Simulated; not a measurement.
**HfRu: 5 runs along one coordinate**

System: HfRu (2 atoms in the cell).
Method: DFT r2SCAN, scalar-relativistic, plane waves, PAW, no spin polarisation.

The 5 runs differ only in the geometry, by a strain of the cell at fixed fractional positions. Against run 3, the strain is εzz = η. The structure derives from an entry of the Crystallography Open Database.

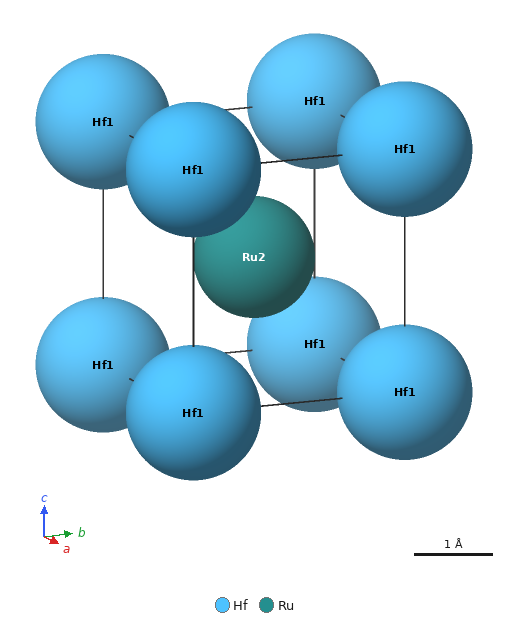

Figure 1. The structure of run 3 (spheres-only view of the cell of the calculation, seen slightly off an axis; atoms are numbered from 1 in the order of the input). An atom can appear more than once, as a periodic image.

### Input of run 3
```yaml
crystal:
  lattice:
    - [2.967, 0.0, 0.0]
    - [0.0, 2.967, 0.0]
    - [0.0, 0.0, 3.225]
  atoms:
    - { symbol: Hf, position: [0.0, 0.0, 0.0] }
    - { symbol: Ru, position: [0.5, 0.5, 0.5] }
basis:
  ecutwfc: 500
kpoints:
  mp_grid: { grid: [14, 14, 14] }
hamiltonian:
  xc: r2scan
scf:
  occupations: { method: gaussian, width: 0.15 }
output:
  forces: true
  stress: true
  eigenvalues: true
```

Command:
```bash
dft run input.yaml --threads 1 --pin off --max-ram 2560MiB --backend cpu --events-out ev --progress --plain --runs-dir out
```

Run 4 differs from it as follows:
```diff
-    - [0.0, 0.0, 3.225]
+    - [0.0, 0.0, 3.354]
```

### Results, with one run withheld

| run | strain parameter η (%) | free energy per atom, from the lowest run given (meV) | pressure (GPa) |
| --- | --- | --- | --- |
| 1 | −8.0000 | 526.77 | 88.91 |
| 2 | −4.0000 | 270.20 | 68.09 |
| 3 | 0.0000 | 112.35 | 50.93 |
| 4 | 4.0000 | ? | ? |
| 5 | 8.0000 | 0.00 | 24.91 |

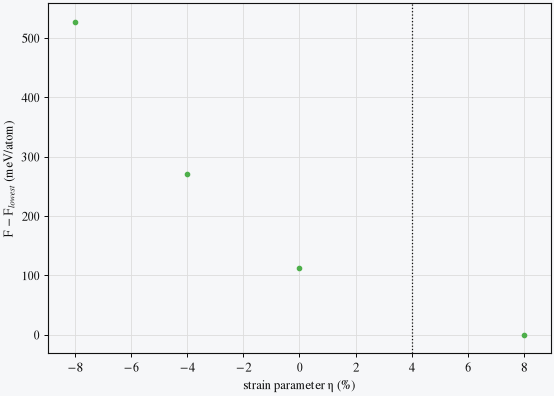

Figure 2. Free energy per atom of the runs given; the dotted line marks run 4.

Fit the runs given and predict run 4.

A quadratic polynomial in the coordinate, fitted to the 4 runs given, misses them by at most 6.75 meV per atom. With x = η + 1.0000, it reads F = 142.43 − 37.564 x + 2.4258 x² (meV per atom). At run 4 it gives 15.26 meV per atom, and the run itself gives 27.20. The fit has its minimum at η = 6.7426 %. The fit misses that run by 11.94 meV per atom.

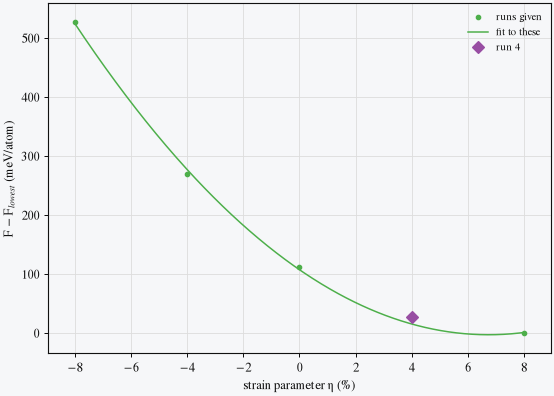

Figure 3. The fit and the withheld run.

### Output, shortened to warnings, some set-up lines, iterations and results (run 4)
```
Basis set: ecut = 500 eV, 757 PW (Γ), exchange–correlation on 96×96×100 points (64 copies of the dense FFT grid, shifted against one another)
Symmetry: 16 space group operations
k-points: 288 of 2744
Initial density: superposition of atomic densities (neutral atoms: chi_scale 0, normalization atom), corrected by the library's trained network
[...]
SCF iter   1: F=—  HF=-21624.767683 eV  |F-HF|=—  |Δ(HF+E_count)|=         —  Δρ=1.37e-2  dr2=4.15e-2  dr2_τ=5.07e-2  ethr=1.77e-3  ⟨swp⟩=4.4  Hψ=26834  notcnv=0
SCF iter   2: F=—  HF=-21624.799546 eV  |F-HF|=—  |Δ(HF+E_count)|=   3.19e-2  Δρ=6.99e-3  dr2=1.98e-2  dr2_τ=3.99e-3  ethr=9.87e-5  ⟨swp⟩=2.0  Hψ=16876  notcnv=0  defer=195
SCF iter   3: F=—  HF=-21624.796687 eV  |F-HF|=—  |Δ(HF+E_count)|=   2.86e-3  Δρ=4.57e-3  dr2=4.19e-3  dr2_τ=1.65e-4  ethr=4.71e-5  ⟨swp⟩=2.0  Hψ=9900  notcnv=0  defer=195
SCF iter   4: F=—  HF=-21624.796864 eV  |F-HF|=—  |Δ(HF+E_count)|=   1.77e-4  Δρ=1.42e-3  dr2=8.49e-4  dr2_τ=8.11e-5  ethr=9.97e-6  ⟨swp⟩=2.0  Hψ=13358  notcnv=0  defer=196
SCF iter   5: F=—  HF=-21624.796832 eV  |F-HF|=—  |Δ(HF+E_count)|=   3.20e-5  Δρ=4.88e-4  dr2=9.51e-5  dr2_τ=2.04e-5  ethr=2.02e-6  ⟨swp⟩=3.0  Hψ=13598  notcnv=0  defer=196
SCF iter   6: F=—  HF=-21624.796790 eV  |F-HF|=—  |Δ(HF+E_count)|=   4.21e-5  Δρ=2.72e-4  dr2=3.95e-5  dr2_τ=1.70e-6  ethr=2.26e-7  ⟨swp⟩=2.0  Hψ=11357  notcnv=0  defer=196
SCF iter   7: F=—  HF=-21624.796783 eV  |F-HF|=—  |Δ(HF+E_count)|=   6.69e-6  Δρ=3.73e-5  dr2=7.16e-7  dr2_τ=1.97e-8  ethr=9.41e-8  ⟨swp⟩=2.7  Hψ=11139  notcnv=0  defer=196
SCF iter   8: F=—  HF=-21624.796783 eV  |F-HF|=—  |Δ(HF+E_count)|=   5.19e-8  Δρ=2.02e-5  dr2=1.93e-7  dr2_τ=1.31e-8  ethr=1.70e-9  ⟨swp⟩=2.1  Hψ=12705  notcnv=0  defer=196
SCF iter   9: F=-21624.796783 eV  HF=-21624.796783 eV  |F-HF|=9.68e-9  |Δ(HF+E_count)|=   2.85e-8  Δρ=5.39e-6  dr2=1.40e-8  dr2_τ=3.14e-10  ethr=2.38e-10  ⟨swp⟩=6.6  Hψ=28422 …
SCF 1 converged in 9 iterations: F = -21624.796783 eV  dr2 = 1.40e-8
SCF converged after 9 iterations
Free energy (F): -21624.796783 eV
Harris-Foulkes:  -21624.796783 eV  (|F-HF|=9.68e-9)
Internal energy: -21624.788995 eV  (E = F + TS)
E sigma→0 (E₀):  -21624.792889 eV
Entropy (-TS):   -0.007788 eV (-3.894 meV/atom)
Fermi energy:    26.231551 eV
--- Per-component energies (eV) ---
  E_band       = 169.228886
  E_kinetic    = 954.623002
  E_local      = -5585.027153  (includes V_loc(G=0)·N_el)
  E_nonlocal   = -902.224174
  E_hartree    = 2526.779873
  E_xc         = -473.499877
  E_vxc        = -568.943502  (∫ρ·V_xc dr)
  E_paw        = -10435.551371  (= ΣΔE_a)
  E_vpaw       = 1183.404055  (= ΣTr[D̂ρ^β])
  E_aug_tail   = 0.000095  (compensation charges beyond the density's cutoff)
  E_vtau       = 33.838136  (kinetic-family band-sum trace: ∫τ·v_τ [+ j·A + Jᵃ·Aᵃ] dr)
  E_ewald      = -7709.899957
  E_core_change = 0.010566  (= ΣΔE_core)
  E_smearing   = -0.007788  (= −TS)
  E_closure    = -0.000000  (closes the sum)
  Σ components = -21624.796783   (vs F -21624.796783, Δ=0.00e0)
--- Forces (eV/Å), atoms counted from 1 ---
  atom   1  Hf    -0.00000000     0.00000000     0.00000000
  atom   2  Ru     0.00000000     0.00000000     0.00000000
  max |Σ_I F_I| component: 5.01e-29 eV/Å
--- Stress (GPa, compression-positive) ---
       47.262622       0.000000       0.000000
        0.000000      47.262622       0.000000
        0.000000       0.000000      15.324015
  P = ⅓ Tr σ = 36.6164 GPa (366.164 kbar)
```

Notes: Spin–orbit coupling is left out, which matters for Hf.

Time and hardware: 5 timed runs behind this (r2SCAN single point; inputs of 2 atoms) took 13 to 37 s of wall time each (median 27 s), on one thread of Arm Neoverse V1. The hosts were shared, so the times are rough. The program was a development build.
